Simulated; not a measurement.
# Relaxation around H on the F site in KZnF₃

H on the F site in KZnF₃, a crystal with space group Pm3̄m: charge state +1, in a supercell of 40 atoms whose total spin moment was set to 1 μB. The atoms were relaxed with PBE.

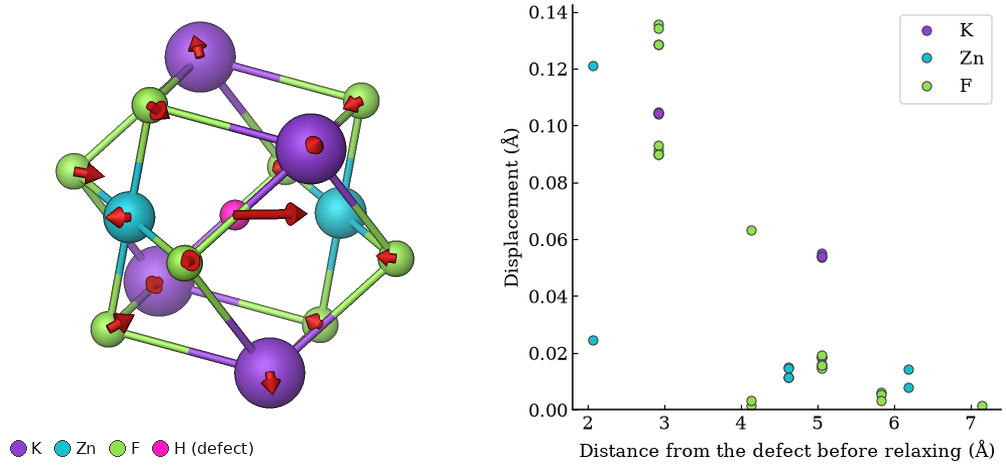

Left: the surroundings of the defect before relaxing, with arrows 4 times as long as the displacements. Right: how far each other atom moves.

The nearest neighbours of the H atom are two Zn. Some of them move toward it and others away: Zn from 2.06 Å to 1.73–2.54 Å. Four F from farther out come as near as that, 2.60 Å away. H itself leaves the site's centre by 0.36 Å. The largest displacement of another atom is 0.14 Å; beyond 4.1 Å, half the shortest distance between a defect and its periodic image, no atom moves by more than 0.06 Å.

The run (relaxation of atoms, PBE, spin-polarised, K8Zn8HF23, 40 atoms, charge +1, k-mesh 1×1×1, cutoff 420 eV) took 3.8 min on 2 threads of Arm Neoverse V2, shared host.
